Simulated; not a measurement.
System: EuAsPt, space group I4_1md.

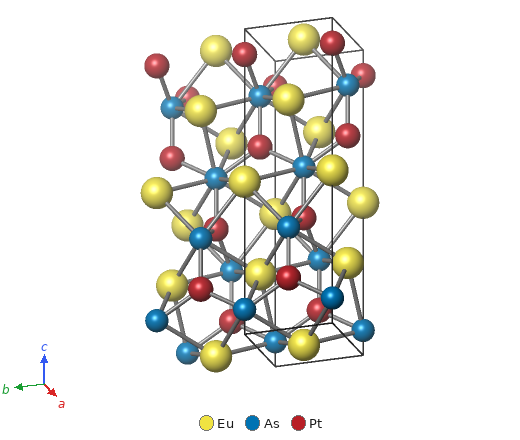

The structure (europium yellow, arsenic blue, platinum red). 1×2×1 conventional cells are drawn. Some periodic images of atoms are drawn too.

The structure is tetragonal, space group I4_1md (No. 109). Conventional cell: a = 4.232 Å, b = 4.232 Å, c = 14.946 Å, α = 90.00°, β = 90.00°, γ = 90.00°. Eu has 6 As at 3.23 to 3.28 Å and 6 Pt at 3.24 to 3.27 Å nearest. Nearest to As lie 3 Pt at 2.46 to 2.47 Å and 6 Eu at 3.23 to 3.28 Å. Pt has 3 As at 2.46 to 2.47 Å and 6 Eu at 3.24 to 3.27 Å nearest. Farther neighbours are not listed.

```xyz
6
Lattice="-2.1158 2.1158 7.4732 2.1158 -2.1158 7.4732 2.1158 2.1158 -7.4732" Properties=species:S:1:pos:R:3 pbc="T T T"
Eu    0.0000    0.0000   11.2029
Eu    2.1158    0.0000    7.4663
As    0.0000    0.0000    4.9548
As    2.1158    0.0000    1.2182
Pt    0.0000    2.1158    6.2182
Pt    0.0000    0.0000    2.4816
```

Computed with an electronic-structure code: LDA with U = 6 eV on Eu f; plane-wave spin-polarised DFT, collinear, default PAW files, self-consistent single point. Run with cutoff 420 eV, 14×14×14 k-mesh, Fermi-Dirac occupations, smearing width 0.1 eV, search for lower states off, initial order antiferro +-, supercell matrix ([1, 0, 0], [0, 1, 0], [0, 0, 1]), start orbitals atoms, PAW set soft 2, starting moments 7 -7 0 0 0 0 μB. Functional: LDA with U = 6 eV on Eu f. The cell is a computed entry of a database, at its computed volume; whether it is the phase that this substance takes at low temperature was not checked, so the results belong to this structure alone. The program's own search for lower states was off in the run that this rests on. The 4f shell is half filled, so it carries no orbital moment to first order.

**Question.** Predict the site moment.

By Hund's rule a half-filled 4f shell holds seven parallel spins, so Eu carries about 7 μB. Opposed moments of equal size cancel, so the cell has no net moment. Symmetry leaves 3 kinds of site among the 6 atoms, and equivalent atoms carry values of equal size. Of the site moment by atom, the largest in size is 6.89 μB, on Eu1.

Site moment by atom:

| atom | site moment (μB) |
| --- | --- |
| Eu1 | 6.89 |
| Eu2 | -6.89 |
| As3 | -0.01 |
| As4 | 0.01 |
| Pt5 | 0.01 |
| Pt6 | -0.01 |

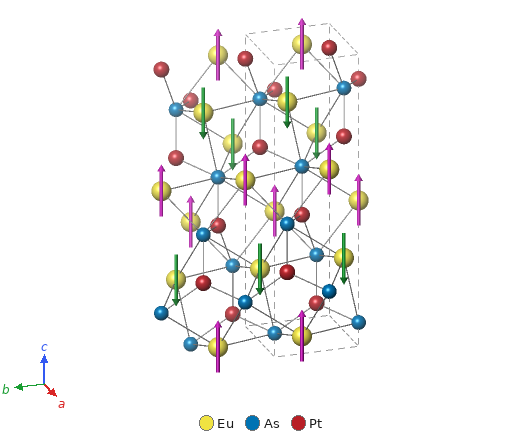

Site moment as arrows, the longest 6.89 μB. Up and down stand for the sign. Arrows give size and sign along the axis of quantisation, drawn up and down the page. The two directions have two colours. 1×2×1 conventional cells are drawn.

Measured cost: 1.8 min on 8 threads of Intel Xeon 6975P-C (Granite Rapids), shared host (SCF, LDA+U, spin-polarised, EuAsPt, 6 atoms, k-mesh 14×14×14, cutoff 420 eV).

[Logs and program files are shortened in this print: banners, set-up blocks, solver, clock and traceback lines can be left out without a mark of their own.]

[Logs are printed without paths, hosts, clocks, repeated set-up lines and the standing remarks that a program may print on its own settings, such as how far it seeks lower states.]

[Hosts, paths, dates, database ids (printed as entryN), source tags and the programs' standing remarks are cut or masked in the printed files.]

[Where a cell is said to come from a database of computed structures, the database is the Materials Project.]
